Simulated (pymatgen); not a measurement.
# X-ray and neutron powder patterns of RhCl₃

RhCl₃, monoclinic, space group C2/m (No. 12), a = 5.950 Å, b = 10.300 Å, c = 6.030 Å and β = 109.2°. Both patterns were computed from this one structure by kinematic theory, for Co Kα₁ radiation (1.7890 Å) and neutrons of 1 Å (nuclear scattering alone). The axis d doesn’t depend on the wavelength, so lines of the same planes stand at the same place.

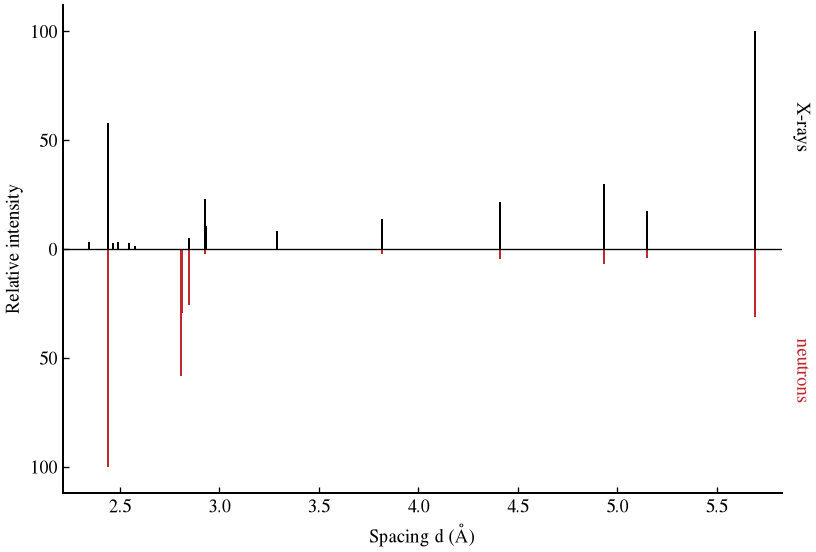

In the range that both cover, (001) (d = 5.695 Å) is the strongest line with X-rays and (131) (d = 2.441 Å) with neutrons. (131) goes from 58 % with X-rays to 100 % with neutrons. (001) goes from 100 % with X-rays to 31 % with neutrons. X-rays scatter from electrons, so Rh with 45 of them outweighs Cl with 17, and the atoms' scattering falls off towards small d. Neutrons scatter from nuclei, without such a fall-off, and with scattering lengths that have nothing to do with the number of electrons: 5.9 fm for Rh and 9.6 fm for Cl. Both patterns are scaled to their strongest line in the range shown; lines under about 1 % are missing.

Run times and hardware (pymatgen, RhCl3), all on 1 thread of Arm Neoverse V1, shared host:

| run | wall time |
| --- | --- |
| X-ray powder pattern | 1.5 s |
| neutron powder pattern | 1.5 s |
